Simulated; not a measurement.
# Relaxation around P on the Mg site in MgF₂

P on the Mg site in MgF₂, a crystal with space group P4₂/mnm: charge state +2, in a supercell of 72 atoms whose total spin moment was set to 1 μB. The atoms were relaxed with PBEsol.

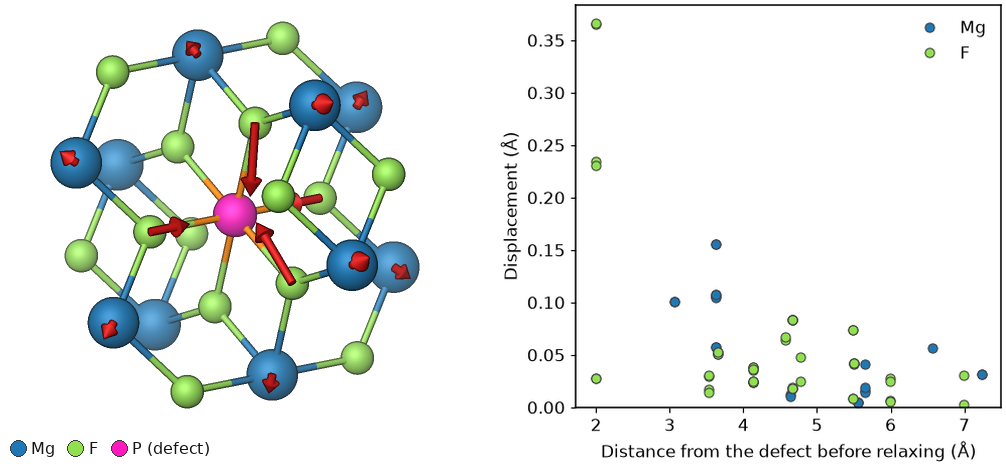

Left: the surroundings of the defect before relaxing, with arrows 4 times as long as the displacements. Right: how far each other atom moves.

The nearest neighbours of the P atom are six F. Their distance from it shrinks from 2.00 to 1.80 Å on average. They don't all do so alike: afterwards they lie between 1.67 and 1.98 Å away. The largest displacement of another atom is 0.37 Å; beyond 4.6 Å, half the shortest distance between a defect and its periodic image, no atom moves by more than 0.09 Å.

Run time: 6.1 min on 4 threads of Arm Neoverse V1, shared host (relaxation of atoms, PBEsol, spin-polarised, Mg23PF48, 72 atoms, charge +2, k-mesh 1×1×1, cutoff 420 eV).
